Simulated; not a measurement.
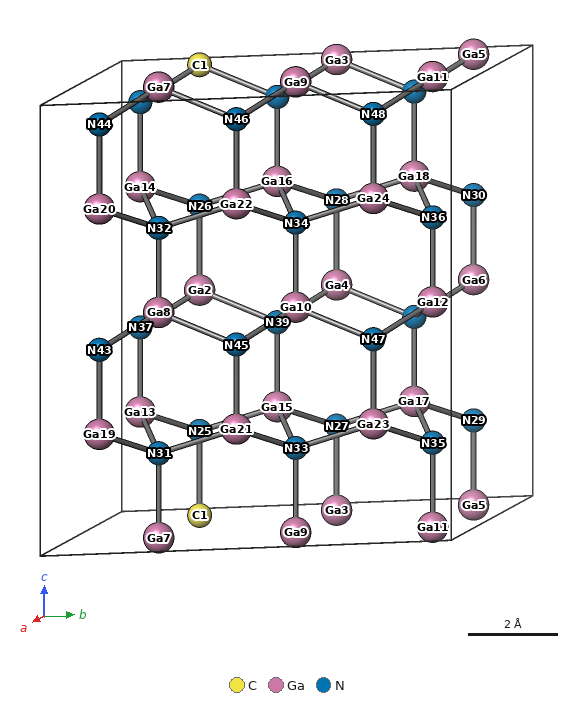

The structure as given in the input (ball-and-stick view of the cell of the calculation, seen slightly off an axis; atoms are numbered from 1 in the order of the input).

# Field-gradient calculation of Ga$_{23}$CN$_{24}$ (charge +1) (part 1 of 2)

- system: Ga$_{23}$CN$_{24}$ (defect cell, 48 atoms in the cell, total charge +1)
- method: DFT, PBE, plane waves, PAW, no spin polarisation

The structure derives from an entry of the Crystallography Open Database. Figures and captions count atoms from 1; the log counts them from 0 in places.

**The input**
```yaml
crystal:
  lattice:
    - [6.36, 0.0, 0.0]
    - [-4.77, 8.261882352, 0.0]
    - [0.0, 0.0, 10.332]
  atoms:
    - { symbol: C, position: [0.1666666666, 0.2222222222, 0.0] }
    - { symbol: Ga, position: [0.1666666666, 0.2222222222, 0.5] }
    - { symbol: Ga, position: [0.1666666666, 0.5555555556, 0.0] }
    - { symbol: Ga, position: [0.1666666666, 0.5555555556, 0.5] }
    - { symbol: Ga, position: [0.1666666666, 0.8888888889, 0.0] }
    - { symbol: Ga, position: [0.1666666666, 0.8888888889, 0.5] }
    - { symbol: Ga, position: [0.6666666666, 0.2222222222, 0.0] }
    - { symbol: Ga, position: [0.6666666666, 0.2222222222, 0.5] }
    - { symbol: Ga, position: [0.6666666666, 0.5555555556, 0.0] }
    - { symbol: Ga, position: [0.6666666666, 0.5555555556, 0.5] }
    - { symbol: Ga, position: [0.6666666666, 0.8888888889, 0.0] }
    - { symbol: Ga, position: [0.6666666666, 0.8888888889, 0.5] }
    - { symbol: Ga, position: [0.3333333334, 0.1111111111, 0.25] }
    - { symbol: Ga, position: [0.3333333334, 0.1111111111, 0.75] }
    - { symbol: Ga, position: [0.3333333334, 0.4444444444, 0.25] }
    - { symbol: Ga, position: [0.3333333334, 0.4444444444, 0.75] }
    - { symbol: Ga, position: [0.3333333334, 0.7777777778, 0.25] }
    - { symbol: Ga, position: [0.3333333334, 0.7777777778, 0.75] }
    - { symbol: Ga, position: [0.8333333334, 0.1111111111, 0.25] }
    - { symbol: Ga, position: [0.8333333334, 0.1111111111, 0.75] }
    - { symbol: Ga, position: [0.8333333334, 0.4444444444, 0.25] }
    - { symbol: Ga, position: [0.8333333334, 0.4444444444, 0.75] }
    - { symbol: Ga, position: [0.8333333334, 0.7777777778, 0.25] }
    - { symbol: Ga, position: [0.8333333334, 0.7777777778, 0.75] }
    - { symbol: "N", position: [0.1666666666, 0.2222222222, 0.1875] }
    - { symbol: "N", position: [0.1666666666, 0.2222222222, 0.6875] }
    - { symbol: "N", position: [0.1666666666, 0.5555555556, 0.1875] }
    - { symbol: "N", position: [0.1666666666, 0.5555555556, 0.6875] }
    - { symbol: "N", position: [0.1666666666, 0.8888888889, 0.1875] }
    - { symbol: "N", position: [0.1666666666, 0.8888888889, 0.6875] }
    - { symbol: "N", position: [0.6666666666, 0.2222222222, 0.1875] }
    - { symbol: "N", position: [0.6666666666, 0.2222222222, 0.6875] }
    - { symbol: "N", position: [0.6666666666, 0.5555555556, 0.1875] }
    - { symbol: "N", position: [0.6666666666, 0.5555555556, 0.6875] }
    - { symbol: "N", position: [0.6666666666, 0.8888888889, 0.1875] }
    - { symbol: "N", position: [0.6666666666, 0.8888888889, 0.6875] }
    - { symbol: "N", position: [0.3333333334, 0.1111111111, 0.4375] }
    - { symbol: "N", position: [0.3333333334, 0.1111111111, 0.9375] }
    - { symbol: "N", position: [0.3333333334, 0.4444444444, 0.4375] }
    - { symbol: "N", position: [0.3333333334, 0.4444444444, 0.9375] }
    - { symbol: "N", position: [0.3333333334, 0.7777777778, 0.4375] }
    - { symbol: "N", position: [0.3333333334, 0.7777777778, 0.9375] }
    - { symbol: "N", position: [0.8333333334, 0.1111111111, 0.4375] }
    - { symbol: "N", position: [0.8333333334, 0.1111111111, 0.9375] }
    - { symbol: "N", position: [0.8333333334, 0.4444444444, 0.4375] }
    - { symbol: "N", position: [0.8333333334, 0.4444444444, 0.9375] }
    - { symbol: "N", position: [0.8333333334, 0.7777777778, 0.4375] }
    - { symbol: "N", position: [0.8333333334, 0.7777777778, 0.9375] }
total_charge: 1
kpoints:
  mp_grid: { grid: [4, 3, 2] }
scf:
  occupations: { method: fermi_dirac, width: 0.01 }
hamiltonian:
  xc: pbe
  pseudopotentials: { kind: paw }
output:
  forces: true
  stress: true
  populations: true
  efg:
    quadrupole_moments_barn: { Ga: 0.107, "N": 0.02044 }
    contact_densities: true
accuracy: low
```

Machine: 4 threads of Arm Neoverse V1, 24 GiB of memory available, shared host.

Launch command:
```bash
dft run input.yaml --threads 4 --pin off --max-ram 8192MiB --backend cpu --events-out ev --progress --plain --runs-dir out
```

**Log**
```
Engine: dft, aarch64-unknown-linux-gnu
Pseudopotentials: kind: paw
Pseudopotential: C, paw, valence charge 4, recommended cutoff 420 eV (normal), C.paw
Pseudopotential: Ga, paw, valence charge 13, recommended cutoff 420 eV (normal), Ga.paw
Pseudopotential: N, paw, valence charge 5, recommended cutoff 420 eV (normal), N.paw
Functional definition: PBE
  parameter kappa = 0.804
  parameter beta = 0.06672455060314922
  exchange = pbe_x(kappa = kappa, mu = beta*pi^2/3)
  correlation = pbe_c(beta = beta)
Crystal: 48 atoms, lattice volume = 542.901 Å³
Basis set: ecut = 420 eV, 10583 PW (Γ), exchange–correlation on 90×128×144 points (8 copies of the dense FFT grid, shifted against one another)
Bands: 259, of which v1, the nominal top of the filled ones, is band 211 counted from 1 (210 counted from 0)
Symmetry: 1 space group operations
Space group: P1 (ITA 1), of the structure as read, at distance tolerance 8.2e-5 Å
k-points: 14 of 24 (time reversal used)
Non-local potential: C, projectors of the file, l = 0: 2, l = 1: 2, l = 2: 1
Non-local potential: Ga, projectors of the file, l = 0: 2, l = 1: 2, l = 2: 3, l = 3: 1
Non-local potential: N, projectors of the file, l = 0: 2, l = 1: 2, l = 2: 1
PAW form: soft (Blöchl's): semilocal exchange-correlation on the pseudo side does not see the compensation charge
PAW one-centre angular grid: C, 110 points (default); XC on 64 Gauss nodes
PAW one-centre angular grid: Ga, 590 points (default); XC on 64 Gauss nodes
PAW one-centre angular grid: N, 110 points (default); XC on 64 Gauss nodes
Initial density: superposition of atomic densities (neutral atoms scaled as one to the charged cell's electrons: chi_scale 0, normalization atom), corrected by the library's trained network
Initial wavefunctions: pseudopotential atomic-orbital guess
Functional: x = pbe(κ = 0.804, μ = 0.2195149727645171), c = pbe(β = 0.06672455060314922)
SCF iter   1: F=—  HF=-96501.267678 eV  |F-HF|=—  |Δ(HF+E_count)|=         —  Δρ=1.32e-2  dr2=1.55e0  ethr=1.77e-3  ⟨swp⟩=6.1  Hψ=13018  notcnv=0  defer=67
preconditioner: auto → Resta (q_TF=auto, 2.616 Å⁻¹)  ε∞=4.9  [insulator: Δε(μ)=1.137 eV  Ē_g=16.521 eV  σ=0.010 eV  W_gap=1.00  n_scr=166 (ndim 8)  ℏωp=32.7 eV  f_vac=0.008  D(μ)=0.00/eV (n_scr^D=0)  ε∞_Penn≈4.9]
SCF iter   2: F=—  HF=-96500.958025 eV  |F-HF|=—  |Δ(HF+E_count)|=   3.10e-1  Δρ=5.41e-3  dr2=4.68e-1  ethr=3.67e-4  ⟨swp⟩=3.0  Hψ=6436  notcnv=0  defer=600
SCF iter   3: F=—  HF=-96500.849829 eV  |F-HF|=—  |Δ(HF+E_count)|=   1.08e-1  Δρ=2.46e-3  dr2=6.62e-2  ethr=1.11e-4  ⟨swp⟩=4.0  Hψ=6080  notcnv=0  defer=600
SCF iter   4: F=—  HF=-96500.824729 eV  |F-HF|=—  |Δ(HF+E_count)|=   2.51e-2  Δρ=1.30e-3  dr2=9.24e-3  ethr=1.57e-5  ⟨swp⟩=2.5  Hψ=6203  notcnv=0  defer=600
SCF iter   5: F=—  HF=-96500.822707 eV  |F-HF|=—  |Δ(HF+E_count)|=   2.02e-3  Δρ=1.88e-4  dr2=3.21e-4  ethr=2.19e-6  ⟨swp⟩=2.0  Hψ=6217  notcnv=0  defer=600
SCF iter   6: F=—  HF=-96500.822749 eV  |F-HF|=—  |Δ(HF+E_count)|=   4.20e-5  Δρ=6.27e-5  dr2=2.24e-5  ethr=7.60e-8  ⟨swp⟩=2.0  Hψ=5970  notcnv=0  defer=600
SCF iter   7: F=—  HF=-96500.822721 eV  |F-HF|=—  |Δ(HF+E_count)|=   2.76e-5  Δρ=3.08e-5  dr2=3.49e-6  ethr=5.31e-9  ⟨swp⟩=2.0  Hψ=6316  notcnv=0  defer=600
SCF iter   8: F=—  HF=-96500.822719 eV  |F-HF|=—  |Δ(HF+E_count)|=   2.81e-6  Δρ=1.34e-5  dr2=7.09e-7  ethr=8.27e-10  ⟨swp⟩=2.0  Hψ=5980  notcnv=0  defer=600
SCF iter   9: F=-96500.822718 eV  HF=-96500.822718 eV  |F-HF|=2.73e-8  |Δ(HF+E_count)|=   1.87e-7  Δρ=4.04e-6  dr2=9.39e-8  ethr=2.37e-11  ⟨swp⟩=9.5  Hψ=18811  notcnv=0
SCF 1 converged in 9 iterations: F = -96500.822718 eV  dr2 = 9.39e-8
  greatest PAW one-centre occupation: 0.995 electrons in one spin orbital (limit 2), on the Ga atom at site 6 (counted from 0), in its partial waves of l = 2
```

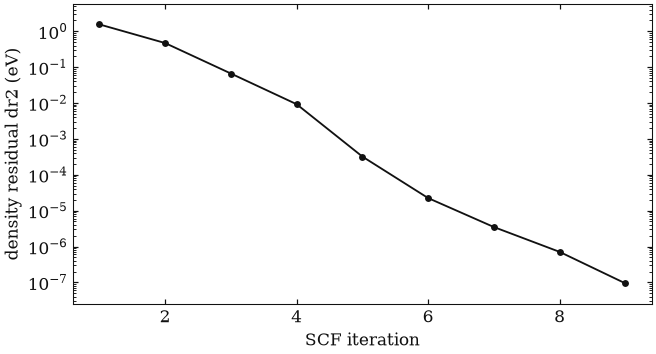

Convergence of the self-consistent field: density residual dr2 against the SCF iteration. The residual falls at every step.

```
SCF converged after 9 iterations
Free energy (F): -96500.822718 eV
Harris-Foulkes:  -96500.822718 eV  (|F-HF|=2.73e-8)
Internal energy: -96500.822718 eV  (E = F + TS)
E sigma→0 (E₀):  -96500.822718 eV
Fermi energy:    9.862104 eV
--- Per-component energies (eV) ---
  E_band       = -145.167681
  E_kinetic    = 5869.628328
  E_local      = -45775.249180  (includes V_loc(G=0)·N_el)
  E_nonlocal   = 10980.975455
  E_hartree    = 21030.531543
  E_xc         = -3055.084040
  E_vxc        = -3200.980257  (∫ρ·V_xc dr)
  E_paw        = -48990.695534  (= ΣΔE_a)
  E_vpaw       = -10080.602030  (= ΣTr[D̂ρ^β])
  E_aug_tail   = 0.000700  (compensation charges beyond the density's cutoff)
  E_ewald      = -36560.929991
  E_smearing   = -0.000000  (= −TS)
  E_closure    = -0.000000  (closes the sum)
  E_deformation_potential = 17.843773  (in the stress; not in F)
  Σ components = -96500.822718   (vs F -96500.822718, Δ=0.00e0)
--- Forces (eV/Å), atoms counted from 1 ---
  atom   1  C     -0.02497403     0.17120920     0.31298075
  atom   2  Ga    -0.00066791     0.02012000    -0.00212263
  atom   3  Ga    -0.59564280    -0.18792743     0.44610994
  atom   4  Ga    -0.05928993     0.05433637    -0.24980349
  atom   5  Ga    -0.42344820    -0.53707344     0.46641366
  atom   6  Ga    -0.00952081    -0.11286865    -0.25958969
  atom   7  Ga     0.01763884     1.10564962     0.68959958
  atom   8  Ga     0.00056654     0.10026760    -0.30504622
  atom   9  Ga     0.58720529    -0.02645488     0.36600566
  atom  10  Ga     0.05958128     0.04803021    -0.24134091
  atom  11  Ga     0.42768421    -0.46049596     0.42754742
  atom  12  Ga     0.00974044    -0.10987141    -0.25849128
  atom  13  Ga     0.57196195    -0.39010698    -0.12988396
  atom  14  Ga    -0.40986615     0.16005630    -0.92415655
  atom  15  Ga     0.01383267     0.73161091    -0.15133869
  atom  16  Ga     0.00920738    -0.35910080    -0.85794846
  atom  17  Ga     0.01304824     0.00438349     0.01271899
  atom  18  Ga    -0.01744112    -0.04381699    -0.51599418
  atom  19  Ga    -0.57212301    -0.39936290    -0.13507773
  atom  20  Ga     0.41014230     0.15594835    -0.90961451
  atom  21  Ga    -0.01366126     0.08270475    -0.05474402
  atom  22  Ga    -0.00894191     0.09182354    -0.26975748
  atom  23  Ga    -0.01301934    -0.03030376    -0.02962742
  atom  24  Ga     0.01683902    -0.00794145    -0.34701927
  atom  25  N      0.00211173    -0.01819146    -3.41471961
  atom  26  N      0.00076048    -0.01343241     0.36969941
  atom  27  N      0.09731980    -0.08401660    -0.05682057
  atom  28  N      0.08158351    -0.02556717     0.41075650
  atom  29  N     -0.02082212     0.14912399    -0.07346505
  atom  30  N      0.04149233     0.11270130     0.43221278
  atom  31  N     -0.00110473    -0.09427795    -0.10865983
  atom  32  N     -0.00114322    -0.14619713     0.53376513
  atom  33  N     -0.09592539    -0.11190079    -0.02591552
  atom  34  N     -0.08073081    -0.03378450     0.37629994
  atom  35  N      0.02061157     0.15915945    -0.06209414
  atom  36  N     -0.04174036     0.10908995     0.42052079
  atom  37  N     -0.12818234     0.10602307    -0.04055693
  atom  38  N     -2.66102306     1.48884932     1.13533924
  atom  39  N     -0.00423550    -0.20133857    -0.04955801
  atom  40  N      0.00325762    -3.22859324     1.19248232
  atom  41  N      0.00430731     0.01974225     0.16869211
  atom  42  N      0.15166024     0.33637454     0.02919702
  atom  43  N      0.12820884     0.10956861    -0.03942806
  atom  44  N      2.65831490     1.50544662     1.14313199
  atom  45  N      0.00438014    -0.05799613     0.18881283
  atom  46  N      0.02391639    -0.12584631     0.12195524
  atom  47  N     -0.00437952     0.02096851     0.17473551
  atom  48  N     -0.16748258    -0.03671270     0.09376045
  max |Σ_I F_I| component: 3.70e-5 eV/Å
--- Stress (GPa, compression-positive) ---
        4.555510      -0.009185      -0.001563
       -0.009185       4.462954       0.010282
       -0.001563       0.010282       6.673215
  P = ⅓ Tr σ = 5.2306 GPa (52.306 kbar)
--- PAW observables at the nuclei: V_zz in 10²¹ V/m², potentials from the cell's mean, atoms counted from 1 ---
  atom   1  C  V_zz =    -0.246247   η = 0.5618   by run symmetry: allowed
            electrostatic potential = -413.271651 V   contact ρ = 872.539219 e/Å³
  atom   2  Ga V_zz =    -0.149034   η = 0.3010   by run symmetry: allowed   C_q = -0.3856 MHz
            electrostatic potential = -4134.630456 V   contact ρ = 187398.875429 e/Å³
  atom   3  Ga V_zz =    -1.853369   η = 0.7505   by run symmetry: allowed   C_q = -4.7951 MHz
            electrostatic potential = -4134.259029 V   contact ρ = 187399.109832 e/Å³
  atom   4  Ga V_zz =    -0.277199   η = 0.9449   by run symmetry: allowed   C_q = -0.7172 MHz
            electrostatic potential = -4134.672691 V   contact ρ = 187398.865915 e/Å³
  atom   5  Ga V_zz =    -1.738100   η = 0.9906   by run symmetry: allowed   C_q = -4.4969 MHz
            electrostatic potential = -4134.238503 V   contact ρ = 187399.177118 e/Å³
  atom   6  Ga V_zz =    +0.342307   η = 0.9538   by run symmetry: allowed   C_q = +0.8856 MHz
            electrostatic potential = -4134.671228 V   contact ρ = 187398.882724 e/Å³
  atom   7  Ga V_zz =    -2.547303   η = 0.3662   by run symmetry: allowed   C_q = -6.5905 MHz
            electrostatic potential = -4134.086477 V   contact ρ = 187399.545611 e/Å³
  atom   8  Ga V_zz =    +0.327106   η = 0.9833   by run symmetry: allowed   C_q = +0.8463 MHz
            electrostatic potential = -4134.601858 V   contact ρ = 187398.902801 e/Å³
  atom   9  Ga V_zz =    +1.887499   η = 0.6221   by run symmetry: allowed   C_q = +4.8834 MHz
            electrostatic potential = -4134.328881 V   contact ρ = 187399.130555 e/Å³
  atom  10  Ga V_zz =    +0.277077   η = 0.8299   by run symmetry: allowed   C_q = +0.7169 MHz
            electrostatic potential = -4134.676480 V   contact ρ = 187398.867187 e/Å³
  atom  11  Ga V_zz =    +1.945604   η = 0.7240   by run symmetry: allowed   C_q = +5.0338 MHz
            electrostatic potential = -4134.276191 V   contact ρ = 187399.271436 e/Å³
  atom  12  Ga V_zz =    +0.347962   η = 0.9422   by run symmetry: allowed   C_q = +0.9003 MHz
            electrostatic potential = -4134.673654 V   contact ρ = 187398.886252 e/Å³
  atom  13  Ga V_zz =    +1.880324   η = 0.1561   by run symmetry: allowed   C_q = +4.8649 MHz
            electrostatic potential = -4134.404124 V   contact ρ = 187399.178966 e/Å³
  atom  14  Ga V_zz =    +1.919831   η = 0.1223   by run symmetry: allowed   C_q = +4.9671 MHz
            electrostatic potential = -4134.369856 V   contact ρ = 187399.340698 e/Å³
  atom  15  Ga V_zz =    +2.008294   η = 0.0590   by run symmetry: allowed   C_q = +5.1960 MHz
            electrostatic potential = -4134.438221 V   contact ρ = 187399.237218 e/Å³
  atom  16  Ga V_zz =    +1.832118   η = 0.0453   by run symmetry: allowed   C_q = +4.7401 MHz
            electrostatic potential = -4134.416969 V   contact ρ = 187399.313478 e/Å³
  atom  17  Ga V_zz =    -0.497818   η = 0.2616   by run symmetry: allowed   C_q = -1.2880 MHz
            electrostatic potential = -4134.648668 V   contact ρ = 187398.777345 e/Å³
  atom  18  Ga V_zz =    +0.343462   η = 0.0431   by run symmetry: allowed   C_q = +0.8886 MHz
            electrostatic potential = -4134.549589 V   contact ρ = 187398.975627 e/Å³
  atom  19  Ga V_zz =    +1.889268   η = 0.1596   by run symmetry: allowed   C_q = +4.8880 MHz
            electrostatic potential = -4134.407027 V   contact ρ = 187399.183436 e/Å³
  atom  20  Ga V_zz =    +1.894097   η = 0.1252   by run symmetry: allowed   C_q = +4.9005 MHz
            electrostatic potential = -4134.373773 V   contact ρ = 187399.339232 e/Å³
  atom  21  Ga V_zz =    -0.483491   η = 0.6107   by run symmetry: allowed   C_q = -1.2509 MHz
            electrostatic potential = -4134.632807 V   contact ρ = 187398.856305 e/Å³
  atom  22  Ga V_zz =    +0.186909   η = 0.6204   by run symmetry: allowed   C_q = +0.4836 MHz
            electrostatic potential = -4134.577468 V   contact ρ = 187398.962297 e/Å³
  atom  23  Ga V_zz =    -0.496591   η = 0.2317   by run symmetry: allowed   C_q = -1.2848 MHz
            electrostatic potential = -4134.654423 V   contact ρ = 187398.815869 e/Å³
  atom  24  Ga V_zz =    +0.096445   η = 0.4751   by run symmetry: allowed   C_q = +0.2495 MHz
            electrostatic potential = -4134.585358 V   contact ρ = 187398.947580 e/Å³
  atom  25  N  V_zz =    +9.575776   η = 0.0096   by run symmetry: allowed   C_q = +4.7327 MHz
            electrostatic potential = -516.620022 V   contact ρ = 1416.064941 e/Å³
  atom  26  N  V_zz =    -0.047756   η = 0.5582   by run symmetry: allowed   C_q = -0.0236 MHz
            electrostatic potential = -517.932131 V   contact ρ = 1413.749244 e/Å³
  atom  27  N  V_zz =    +0.230050   η = 0.9004   by run symmetry: allowed   C_q = +0.1137 MHz
            electrostatic potential = -517.968473 V   contact ρ = 1413.826884 e/Å³
  atom  28  N  V_zz =    +0.314787   η = 0.3363   by run symmetry: allowed   C_q = +0.1556 MHz
            electrostatic potential = -517.954547 V   contact ρ = 1413.889885 e/Å³
  atom  29  N  V_zz =    -0.254813   η = 0.9417   by run symmetry: allowed   C_q = -0.1259 MHz
            electrostatic potential = -517.961370 V   contact ρ = 1413.829382 e/Å³
  atom  30  N  V_zz =    +0.364693   η = 0.3283   by run symmetry: allowed   C_q = +0.1802 MHz
            electrostatic potential = -517.945781 V   contact ρ = 1413.898543 e/Å³
  atom  31  N  V_zz =    -0.341417   η = 0.5989   by run symmetry: allowed   C_q = -0.1687 MHz
            electrostatic potential = -517.893037 V   contact ρ = 1413.811084 e/Å³
  atom  32  N  V_zz =    +0.503005   η = 0.5327   by run symmetry: allowed   C_q = +0.2486 MHz
            electrostatic potential = -517.858271 V   contact ρ = 1413.938008 e/Å³
  atom  33  N  V_zz =    -0.192415   η = 0.8955   by run symmetry: allowed   C_q = -0.0951 MHz
            electrostatic potential = -517.985292 V   contact ρ = 1413.825290 e/Å³
  atom  34  N  V_zz =    +0.323893   η = 0.1605   by run symmetry: allowed   C_q = +0.1601 MHz
            electrostatic potential = -517.966854 V   contact ρ = 1413.888914 e/Å³
  atom  35  N  V_zz =    -0.246085   η = 0.9061   by run symmetry: allowed   C_q = -0.1216 MHz
            electrostatic potential = -517.971781 V   contact ρ = 1413.829075 e/Å³
  atom  36  N  V_zz =    +0.361654   η = 0.3797   by run symmetry: allowed   C_q = +0.1787 MHz
            electrostatic potential = -517.950103 V   contact ρ = 1413.901459 e/Å³
  atom  37  N  V_zz =    +0.759170   η = 0.1428   by run symmetry: allowed   C_q = +0.3752 MHz
            electrostatic potential = -517.951588 V   contact ρ = 1413.915326 e/Å³
  atom  38  N  V_zz =    +9.122815   η = 0.0564   by run symmetry: allowed   C_q = +4.5088 MHz
            electrostatic potential = -516.458040 V   contact ρ = 1415.971638 e/Å³
  atom  39  N  V_zz =    +0.749601   η = 0.1501   by run symmetry: allowed   C_q = +0.3705 MHz
            electrostatic potential = -517.977100 V   contact ρ = 1413.921475 e/Å³
  atom  40  N  V_zz =    +9.395888   η = 0.0152   by run symmetry: allowed   C_q = +4.6438 MHz
            electrostatic potential = -516.562153 V   contact ρ = 1416.018477 e/Å³
  atom  41  N  V_zz =    +0.163282   η = 0.4303   by run symmetry: allowed   C_q = +0.0807 MHz
            electrostatic potential = -518.092997 V   contact ρ = 1413.845992 e/Å³
  atom  42  N  V_zz =    +1.138392   η = 0.6119   by run symmetry: allowed   C_q = +0.5626 MHz
            electrostatic potential = -517.596425 V   contact ρ = 1414.044093 e/Å³
  atom  43  N  V_zz =    +0.761942   η = 0.1502   by run symmetry: allowed   C_q = +0.3766 MHz
```

Run time: the run behind this (48 atoms in its input) took 2 min of wall time on 4 threads of Arm Neoverse V1. The machine was shared, and the program was a development build.
